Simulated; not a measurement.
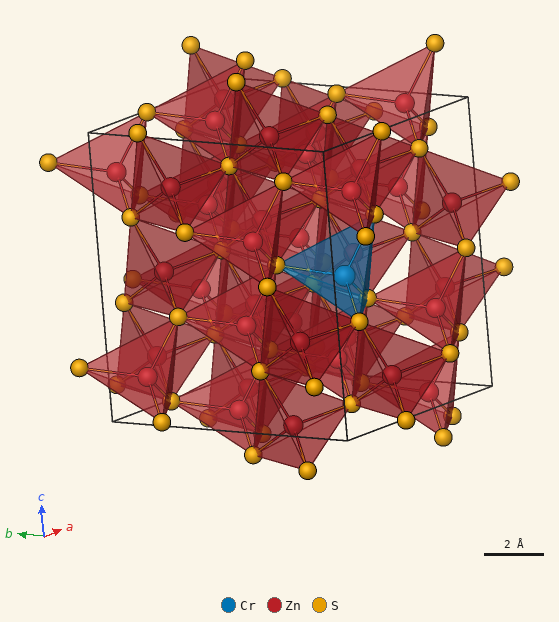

Figure 1. The structure as given in the input (polyhedral view of the cell of the calculation, seen at an oblique angle; polyhedra are completed across the faces of the cell). An atom can appear more than once, as a periodic image.

**Geometry relaxation, with input and output: Zn$_{23}$CrS$_{24}$ (part 1 of 3)**

System: Zn$_{23}$CrS$_{24}$ (defect cell, 48 atoms in the cell).
Method: DFT PBE, scalar-relativistic, plane waves, PAW, spin-polarised.

The structure derives from a Materials Project entry. It belongs to a series of runs on one base structure; here: Cr on a Zn site (b), charge +0, atoms relaxed at the host's cell, started again with a moment of 2 μB.

## The input
```yaml
crystal:
  lattice:
    - [-3.8440669372, 6.6581192431, -6.3046430618]
    - [7.6881338746, -1.0e-10, -6.3046430618]
    - [-3.8440669373, -6.6581192431, -6.3046430618]
  atoms:
    - { symbol: Cr, position: [0.3309324299, 0.1642657633, 0.4975990966], spin: 2.0 }
    - { symbol: Zn, position: [1.0009327091, 0.3337913607, 0.6666464401] }
    - { symbol: Zn, position: [0.6656302322, 1.0001238672, 0.333270912] }
    - { symbol: Zn, position: [0.4999797734, 0.8342660424, 0.6671246941] }
    - { symbol: Zn, position: [0.1666042454, 0.4989635655, 0.3334572005] }
    - { symbol: Zn, position: [0.8328205717, 0.6667385654, 0.5002011546] }
    - { symbol: Zn, position: [0.5004580274, 0.3333131068, 0.1675993757] }
    - { symbol: Zn, position: [0.1667905338, 0.9999375787, 0.8322968988] }
    - { symbol: Zn, position: [0.8334052321, 0.1668678213, 0.9994872383] }
    - { symbol: Zn, position: [0.333534488, 0.666153905, 1.0000718987] }
    - { symbol: Zn, position: [0.9997312436, 0.8330645769, 0.1663979103] }
    - { symbol: Zn, position: [0.6670197138, 0.5003530472, 0.8336863805] }
    - { symbol: Zn, position: [0.9977618539, 0.1657782898, 0.332012776] }
    - { symbol: Zn, position: [0.668312131, 0.3342591684, 0.5008358054] }
    - { symbol: Zn, position: [0.3324449565, 0.9986794427, 0.1644285206] }
    - { symbol: Zn, position: [0.1653461094, 0.8310951873, 0.4991116232] }
    - { symbol: Zn, position: [0.8334549043, 0.5000263066, 0.1669543929] }
    - { symbol: Zn, position: [0.4996127998, 0.6669744345, 0.3335698539] }
    - { symbol: Zn, position: [0.1669031872, 0.3329461331, 1.0003077679] }
    - { symbol: Zn, position: [0.8336411012, 1.0002365205, 0.6662794665] }
    - { symbol: Zn, position: [0.5009258351, 0.1675024721, 0.8349787977] }
    - { symbol: Zn, position: [1.0002877262, 0.6667882376, 0.8333596399] }
    - { symbol: Zn, position: [0.6666929733, 0.8336210596, 1.0001215709] }
    - { symbol: Zn, position: [0.3341691387, 0.5016454643, 0.6675925017] }
    - { symbol: S, position: [0.2042997083, 0.0376330417, 0.370966375] }
    - { symbol: S, position: [0.876397675, 0.2086836678, 0.5419152415] }
    - { symbol: S, position: [0.5410357583, 0.8752830765, 0.2082998156] }
    - { symbol: S, position: [0.3752485748, 0.7097310083, 0.5420170012] }
    - { symbol: S, position: [0.0416331489, 0.3743690917, 0.2086164098] }
    - { symbol: S, position: [0.7082712581, 0.5424374495, 0.3751165301] }
    - { symbol: S, position: [0.3753503345, 0.2085819082, 0.0430643416] }
    - { symbol: S, position: [0.0419497431, 0.8749664823, 0.707702425] }
    - { symbol: S, position: [0.7091041161, 0.0417831967, 0.8749379248] }
    - { symbol: S, position: [0.2084498634, 0.5416045914, 0.8757707828] }
    - { symbol: S, position: [0.8749600653, 0.7082933986, 0.0416267319] }
    - { symbol: S, position: [0.5423772602, 0.3757105935, 0.7090439268] }
    - { symbol: S, position: [0.8734350543, 0.0410895149, 0.2075465462] }
    - { symbol: S, position: [0.5431101627, 0.2097361665, 0.3769719988] }
    - { symbol: S, position: [0.2077561816, 0.8742132129, 0.0401017209] }
    - { symbol: S, position: [0.0408798795, 0.7067683876, 0.3744228482] }
    - { symbol: S, position: [0.7086151793, 0.3752110636, 0.0421642611] }
    - { symbol: S, position: [0.3750726562, 0.5416926167, 0.2088853566] }
    - { symbol: S, position: [0.0422186899, 0.2084059895, 0.8750259501] }
    - { symbol: S, position: [0.7083592834, 0.8755520233, 0.5417393229] }
    - { symbol: S, position: [0.3764028332, 0.0436386655, 0.7097768294] }
    - { symbol: S, position: [0.8754975944, 0.5419485126, 0.7085443969] }
    - { symbol: S, position: [0.5418777302, 0.7088309278, 0.875281846] }
    - { symbol: S, position: [0.2103053322, 0.3764434961, 0.5430694998] }
  host:
    lattice:
      - [3.8440669373, 0.0, 0.0]
      - [-1.9220334686, 3.3290596216, 0.0]
      - [0.0, 0.0, 6.3046430618]
    atoms:
      - { symbol: Zn, position: [0.3333333333, 0.6666666667, 0.0002666736] }
      - { symbol: Zn, position: [0.6666666667, 0.3333333333, 0.5002666736] }
      - { symbol: S, position: [0.3333333333, 0.6666666667, 0.3747333264] }
      - { symbol: S, position: [0.6666666667, 0.3333333333, 0.8747333264] }
basis:
  ecutwfc: 420
  xc_grid: 2
kpoints:
  mp_grid: { grid: [2, 2, 2], shift: [0.5, 0.5, 0.5] }
hamiltonian:
  xc: pbe
scf:
  occupations: { method: gaussian, width: 0.01 }
output:
  forces: true
  stress: false
  eigenvalues: true
  populations: true
  charged_corrections:
    defect_position: [0.33324444, 0.16657778, 0.49991111]
    epsilon: [[9.0014, 0.0, 0.0], [0.0, 9.0014, 0.0], [0.0, 0.0, 9.607]]
  write_density: true
  write_potential: true
  elf: true
  volumetric_format: npy
magnetization:
  spin_polarized: true
relax:
  adjacent_minimum: "off"
  f_tol: 0.025
  max_steps: 45
```

Launched with:
```bash
dft run input.yaml --threads 4 --pin off --max-ram 10240MiB --backend cpu --events-out ev --progress --plain --runs-dir out
```

## Log
```
Engine: dft, x86_64-unknown-linux-gnu
Pseudopotentials: kind: paw
Pseudopotential: Cr, paw, valence charge 14, recommended cutoff 420 eV (normal), Cr.paw
Pseudopotential: Zn, paw, valence charge 12, recommended cutoff 420 eV (normal), Zn.paw
Pseudopotential: S, paw, valence charge 6, recommended cutoff 420 eV (normal), S.paw
Functional definition: PBE
  parameter kappa = 0.804
  parameter beta = 0.06672455060314922
  exchange = pbe_x(kappa = kappa, mu = beta*pi^2/3)
  correlation = pbe_c(beta = beta)
Crystal: 48 atoms, lattice volume = 968.176 Å³
Basis set: ecut = 420 eV, 18939 PW (Γ), exchange–correlation on 144×144×144 points (8 copies of the dense FFT grid, shifted against one another)
Bands: 266, of which v1, the nominal top of the filled ones, is band 217 counted from 1 (216 counted from 0)
Symmetry: 3 space group operations
Space group: R3 (ITA 146), of the structure as read, at distance tolerance 9.9e-5 Å
Magnetic group: BNS 146.10 (UNI 1240), of the structure as read, at distance tolerance 9.9e-5 Å
k-points: 2 of 8 (time reversal used)
Non-local potential: Cr, projectors of the file, l = 0: 3, l = 1: 2, l = 2: 3, l = 3: 1
Non-local potential: Zn, projectors of the file, l = 0: 2, l = 1: 2, l = 2: 3, l = 3: 1
Non-local potential: S, projectors of the file, l = 0: 2, l = 1: 2, l = 2: 2
PAW form: soft (Blöchl's): semilocal exchange-correlation on the pseudo side does not see the compensation charge
PAW one-centre angular grid: Cr, 590 points (default); XC on 64 Gauss nodes
PAW one-centre angular grid: Zn, 590 points (default); XC on 64 Gauss nodes
PAW one-centre angular grid: S, 110 points (default); XC on 64 Gauss nodes
Initial density: superposition of atomic densities (chi_scale 0.1, normalization cell, long waves kept (reshape's long-wave potential 0.02 eV rms))
Starting moments: Σ|m| = 2 μB on 1 of 48 sites
Initial wavefunctions: pseudopotential atomic-orbital guess
Functional: x = pbe(κ = 0.804, μ = 0.2195149727645171), c = pbe(β = 0.06672455060314922)
iter 1 solved again at ethr=2.21e-3 eV; its pass at ethr=3.10e-3 eV (dr2=9.58e0 eV) is discarded
SCF iter   1: F=—  HF=-101403.397712 eV  |F-HF|=—  |Δ(HF+E_count)|=         —  Δρ=2.12e-2 (↑2.12e-2 ↓2.06e-2)  dr2=9.62e0  dr2_m=4.97e-1  M=3.090 μB ∫|m|=3.094 μB  β_m=0.30  ethr=2.21e-3  ⟨swp⟩=10.0  Hψ=6155  notcnv=0  defer=1
Mixer restart at iter 1: flushing history
preconditioner: auto → Resta (q_TF=auto, 2.387 Å⁻¹)  ε∞=6.4  [insulator: Δε(μ)=0.016 eV  Ē_g=10.593 eV  σ=0.010 eV  W_gap=0.58  n_scr=214 (ndim 8)  ℏωp=24.6 eV  f_vac=0.008  D(μ)=126.58/eV (n_scr^D=1892)  ε∞_Penn≈6.4]
spin=Collinear: Resta preconditioning applied to the charge; magnetization (m = ρ↑ − ρ↓) channel mixes plain (no charge-response kernel on spin).
SCF iter   2: F=—  HF=-101402.264416 eV  |F-HF|=—  |Δ(HF+E_count)|=    1.13e0  Δρ=1.71e-2 (↑1.71e-2 ↓1.67e-2)  dr2=4.37e0  dr2_m=1.22e0  M=3.893 μB ∫|m|=3.900 μB  β_m=0.65  ethr=2.21e-3  ⟨swp⟩=1.2  Hψ=1225  notcnv=0  defer=35
SCF iter   3: F=—  HF=-101402.547442 eV  |F-HF|=—  |Δ(HF+E_count)|=   2.83e-1  Δρ=6.44e-3 (↑6.23e-3 ↓6.44e-3)  dr2=7.40e-1  dr2_m=1.05e-1  M=4.000 μB ∫|m|=4.108 μB  β_m=0.71  ethr=1.01e-3  ⟨swp⟩=2.5  Hψ=1356  notcnv=0  defer=165
SCF iter   4: F=—  HF=-101402.612194 eV  |F-HF|=—  |Δ(HF+E_count)|=   6.48e-2  Δρ=3.43e-3 (↑3.43e-3 ↓3.34e-3)  dr2=1.70e-1  dr2_m=2.59e-2  M=4.000 μB ∫|m|=4.244 μB  β_m=0.62  ethr=1.71e-4  ⟨swp⟩=2.2  Hψ=1889  notcnv=0  defer=168
SCF iter   5: F=—  HF=-101402.585610 eV  |F-HF|=—  |Δ(HF+E_count)|=         —  Δρ=1.06e-3 (↑1.06e-3 ↓9.29e-4)  dr2=2.92e-2  dr2_m=3.17e-3  M=4.000 μB ∫|m|=4.215 μB  β_m=0.62  ethr=3.92e-5  ⟨swp⟩=2.2  Hψ=1968  notcnv=0  defer=169
SCF iter   6: F=—  HF=-101402.602996 eV  |F-HF|=—  |Δ(HF+E_count)|=   1.74e-2  Δρ=4.93e-4 (↑4.88e-4 ↓4.93e-4)  dr2=1.22e-2  dr2_m=4.16e-4  M=4.000 μB ∫|m|=4.220 μB  β_m=0.81  ethr=6.72e-6  ⟨swp⟩=2.5  Hψ=1960  notcnv=0  defer=169
SCF iter   7: F=—  HF=-101402.616231 eV  |F-HF|=—  |Δ(HF+E_count)|=   1.32e-2  Δρ=1.99e-4 (↑1.99e-4 ↓1.07e-4)  dr2=1.04e-3  dr2_m=6.03e-5  M=4.000 μB ∫|m|=4.227 μB  β_m=0.81  ethr=2.80e-6  ⟨swp⟩=2.5  Hψ=1956  notcnv=0  defer=169
SCF iter   8: F=—  HF=-101402.616800 eV  |F-HF|=—  |Δ(HF+E_count)|=   5.69e-4  Δρ=1.50e-4 (↑1.50e-4 ↓8.84e-5)  dr2=3.75e-4  dr2_m=2.10e-5  M=4.000 μB ∫|m|=4.229 μB  β_m=0.74  ethr=2.40e-7  ⟨swp⟩=2.8  Hψ=1968  notcnv=0  defer=169
SCF iter   9: F=—  HF=-101402.617041 eV  |F-HF|=—  |Δ(HF+E_count)|=   2.41e-4  Δρ=7.77e-5 (↑7.77e-5 ↓4.03e-5)  dr2=1.45e-4  dr2_m=4.04e-6  M=4.000 μB ∫|m|=4.228 μB  β_m=0.75  ethr=8.64e-8  ⟨swp⟩=2.0  Hψ=2026  notcnv=0  defer=169
SCF iter  10: F=—  HF=-101402.617132 eV  |F-HF|=—  |Δ(HF+E_count)|=   9.07e-5  Δρ=2.92e-5 (↑2.39e-5 ↓2.92e-5)  dr2=3.91e-5  dr2_m=6.54e-7  M=4.000 μB ∫|m|=4.228 μB  β_m=0.87  ethr=3.33e-8  ⟨swp⟩=2.0  Hψ=1944  notcnv=0  defer=169
SCF iter  11: F=—  HF=-101402.617166 eV  |F-HF|=—  |Δ(HF+E_count)|=   3.36e-5  Δρ=7.32e-6 (↑6.91e-6 ↓7.32e-6)  dr2=1.74e-6  dr2_m=2.06e-7  M=4.000 μB ∫|m|=4.228 μB  β_m=0.92  ethr=9.02e-9  ⟨swp⟩=2.5  Hψ=1942  notcnv=0  defer=169
SCF iter  12: F=-101402.617163 eV  HF=-101402.617170 eV  |F-HF|=7.67e-6  |Δ(HF+E_count)|=   4.48e-6  Δρ=1.76e-5 (↑1.76e-5 ↓6.79e-6)  dr2=8.36e-6  dr2_m=2.81e-7  M=4.000 μB ∫|m|=4.228 μB  ethr=4.01e-10  ⟨swp⟩=17.0  Hψ=9754  notcnv=0
SCF 1 converged in 12 iterations: F = -101402.617163 eV  dr2 = 8.36e-6
  greatest PAW one-centre occupation: 1.000 electrons in one spin orbital (limit 2), on the Cr atom at site 0 (counted from 0), in its partial waves of l = 0
relax step   1: F+E_penalty+E_count = -101402.61716254 eV  Δ(F+E_penalty+E_count) = +0.000e0 eV  max|allowed force component| = 1.414e-2 eV/Å  Δτ_max = 0.0000 Å  (12 SCF iters, dr2 threshold 1.56e-5 eV, accepted)
Initial density: handed on by an earlier stage of this run
Starting moments: Σ|m| = 2 μB on 1 of 48 sites; this step starts from the density that it was given
Initial wavefunctions: those handed on with the density
iter 1 solved again at ethr=1.89e-10 eV; its pass at ethr=3.10e-3 eV (dr2=8.19e-7 eV) is discarded
SCF iter   1: F=—  HF=-101402.617168 eV  |F-HF|=—  |Δ(HF+E_count)|=         —  Δρ=6.99e-6 (↑6.99e-6 ↓2.68e-6)  dr2=8.20e-7  dr2_m=5.88e-8  M=4.000 μB ∫|m|=4.228 μB  β_m=0.65  ethr=1.89e-10  ⟨swp⟩=1.0  Hψ=2480  notcnv=0
preconditioner: auto → Resta (q_TF=auto, 2.387 Å⁻¹)  ε∞=6.7  [insulator: Δε(μ)=0.022 eV  Ē_g=10.341 eV  σ=0.010 eV  W_gap=0.87  n_scr=214 (ndim 8)  ℏωp=24.6 eV  f_vac=0.041  D(μ)=14.52/eV (n_scr^D=80)  ε∞_Penn≈6.7]
spin=Collinear: Resta preconditioning applied to the charge; magnetization (m = ρ↑ − ρ↓) channel mixes plain (no charge-response kernel on spin).
SCF iter   2: F=—  HF=-101402.617169 eV  |F-HF|=—  |Δ(HF+E_count)|=   7.38e-7  Δρ=1.91e-6 (↑1.91e-6 ↓1.47e-6)  dr2=1.07e-7  dr2_m=8.69e-9  M=4.000 μB ∫|m|=4.228 μB  β_m=0.48  ethr=1.89e-10  ⟨swp⟩=2.5  Hψ=1940  notcnv=0
SCF iter   3: F=—  HF=-101402.617169 eV  |F-HF|=—  |Δ(HF+E_count)|=   6.62e-8  Δρ=1.19e-6 (↑1.19e-6 ↓1.12e-6)  dr2=9.84e-8  dr2_m=1.05e-9  M=4.000 μB ∫|m|=4.228 μB  β_m=0.69  ethr=2.48e-11  ⟨swp⟩=2.0  Hψ=1889  notcnv=0
SCF iter   4: F=-101402.617169 eV  HF=-101402.617169 eV  |F-HF|=1.91e-8  |Δ(HF+E_count)|=   1.30e-7  Δρ=8.79e-7 (↑8.79e-7 ↓7.80e-7)  dr2=1.77e-8  dr2_m=7.50e-10  M=4.000 μB ∫|m|=4.228 μB  ethr=2.27e-11  ⟨swp⟩=6.0  Hψ=6764  notcnv=0
SCF 2 converged in 4 iterations: F = -101402.617169 eV  dr2 = 1.77e-8
relax step   2: F+E_penalty+E_count = -101402.61716923 eV  Δ(F+E_penalty+E_count) = -6.692e-6 eV  max|allowed force component| = 1.438e-2 eV/Å  Δτ_max = 0.0000 Å  (4 SCF iters, accepted)
```

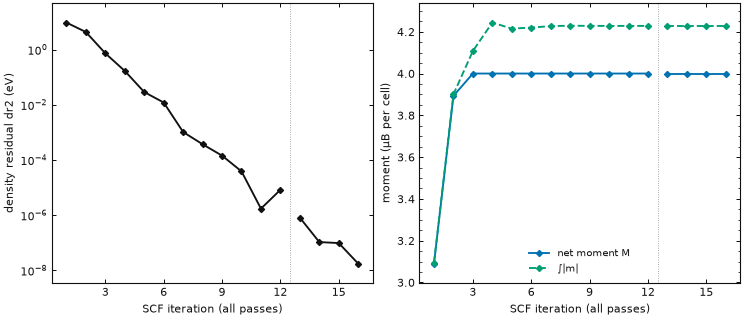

Figure 2. Convergence of the self-consistent field: density residual dr2 and magnetic moment against the SCF iteration. The dotted lines part the SCF passes of the relaxation: geometry steps, rejected trials and re-solves on a re-selected basis. The passes take 12 and 4 iterations. The net moment goes from 3.1 to 4.0 μB per cell.

```
SCF converged after 4 iterations
Magnetization: 4.0000 μB (219.0000 up, 215.0000 down)
Absolute magnetization: 4.2314 μB (∫|ρ↑−ρ↓|, with the PAW one-centre terms)
Spin contamination: 0.0751 ħ² per cell (⟨S²⟩ above its minimum at these occupations)
Per-site moments (μB) at R_I (Å): [(3.1782373100903483, 0.9810464817403965), (0.004216562851596002, 0.9718371820379716), (0.004079403988484491, 0.9703148204160563), (0.004216562851595919, 0.9718371820379709), (0.0040794039884847096, 0.9703148204160572), (0.00046670704010634074, 0.9704924827416014), (0.004216562851595976, 0.9718371820379705), (0.004079403988484514, 0.9703148204160572), (0.0004667070401062541, 0.9704924827416034), (0.00046670704010635245, 0.9704924827416025), (0.0005088754330069296, 0.9722245167450494), (0.0006875864584564775, 0.9721775012658403), (0.003591009944522129, 0.9685350858667108), (0.005770187304153393, 0.9707414795036278), (0.0035910099445221303, 0.9685350858667108), (0.003591009944522173, 0.968535085866711), (2.202588178612933e-5, 0.9716901066612149), (0.00024279864995715278, 0.9716632263785301), (0.00024279864995734772, 0.9716632263785301), (0.00024279864995732924, 0.971663226378529), (0.005770187304152923, 0.9707414795036273), (2.2025881786227542e-5, 0.9716901066612132), (2.2025881786003187e-5, 0.9716901066612162), (0.005770187304152968, 0.9707414795036267), (0.00547529285103563, 0.9685350858667108), (0.001967644965140208, 0.9711236322437837), (0.0006100953878478869, 0.971622575345472), (0.0019676449651394342, 0.9711236322437854), (0.0006100953878476358, 0.9716225753454727), (0.0016901792944058317, 0.9707414795036278), (0.0019676449651397634, 0.971123632243785), (0.0006100953878475921, 0.9716225753454727), (0.0016901792944057892, 0.9707414795036273), (0.0016901792944058755, 0.9707414795036267), (0.00023655186161529974, 0.9716901066612132), (-0.00025086457694876524, 0.9724598986351567), (0.0018361594724639605, 0.9703148204160563), (-0.013496641374105344, 0.9715863059780091), (0.0018361594724640362, 0.9703148204160572), (0.0018361594724639304, 0.9703148204160572), (0.00013804075004096347, 0.9718371820379705), (0.0005475287161507791, 0.9719885996576635), (0.0005475287161509944, 0.9719885996576618), (0.0005475287161513144, 0.9719885996576635), (-0.013496641374105387, 0.9715863059780082), (0.00013804075004106964, 0.9718371820379716), (0.00013804075004081353, 0.9718371820379709), (-0.013496641374105292, 0.9715863059780094)]
Free energy (F): -101402.617169 eV
Harris-Foulkes:  -101402.617169 eV  (|F-HF|=1.91e-8)
Internal energy: -101402.616444 eV  (E = F + TS)
E sigma→0 (E₀):  -101402.616806 eV
Entropy (-TS):   -0.000726 eV (-0.015 meV/atom)
Fermi energy:    6.815967 eV
--- Per-component energies (eV) ---
  E_band       = -258.195801
  E_kinetic    = 5919.384937
  E_local      = -49477.537118  (includes V_loc(G=0)·N_el)
  E_nonlocal   = 14900.822916
  E_hartree    = 20689.033528
  E_xc         = -5619.689683
  E_vxc        = -3464.109406  (∫ρ·V_xc dr)
  E_paw        = -57661.747102  (= ΣΔE_a)
  E_vpaw       = -9514.830668  (= ΣTr[D̂ρ^β])
  E_aug_tail   = -0.007759  (compensation charges beyond the density's cutoff)
  E_ewald      = -30152.876163
  E_smearing   = -0.000726  (= −TS)
  E_closure    = -0.000000  (closes the sum)
  Σ components = -101402.617169   (vs F -101402.617169, Δ=0.00e0)
```

Run time: a run of the PBE relaxation behind this (48 atoms in its input) took 4.9 min of wall time on 4 threads of Arm Neoverse V1, with a peak memory of 4.5 GiB. The machine was shared, and the program was a development build.
